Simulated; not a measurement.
# Magnetic order in a calculation of Gd₂Mo₂C₃

Gd₂Mo₂C₃ in the monoclinic space group C2/m. Collinear spins, LDA+U. Red arrows stand for moments up, blue ones for moments down; the arrows' direction in space is only a way to draw them. Other atoms are drawn small. Thin lines mark a cell that repeats in the calculation.

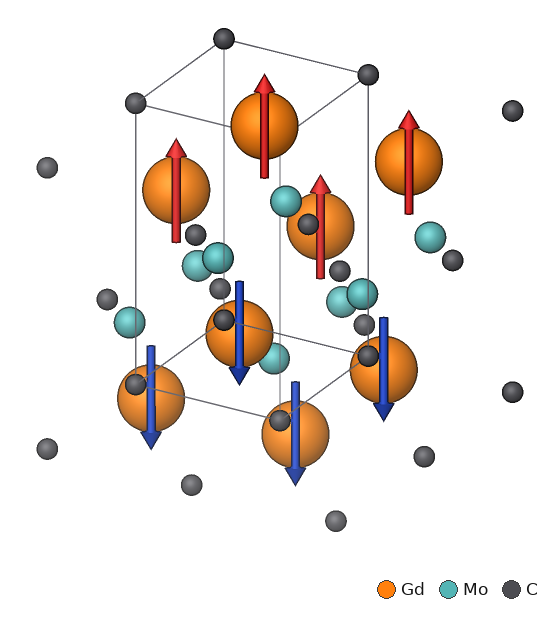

The Gd atoms carry 6.93 μB each, as the program attributes them to the atoms. Counted once each, as many moments point up as down, so the order is antiferromagnetic; the picture shows some atoms more than once. Seen from any one Gd atom, both Gd at 3.36 Å are parallel; the one Gd at 3.57 Å is antiparallel; both Gd at 3.60 Å are antiparallel. One run doesn't tell whether another order has a lower energy.

Cost of the run (SCF, LDA+U, spin-polarised, Gd2Mo2C3, 7 atoms, k-mesh 14×14×8, cutoff 420 eV): 87 s of wall time on 4 threads of Intel Xeon Platinum 8559C (Emerald Rapids), shared host.
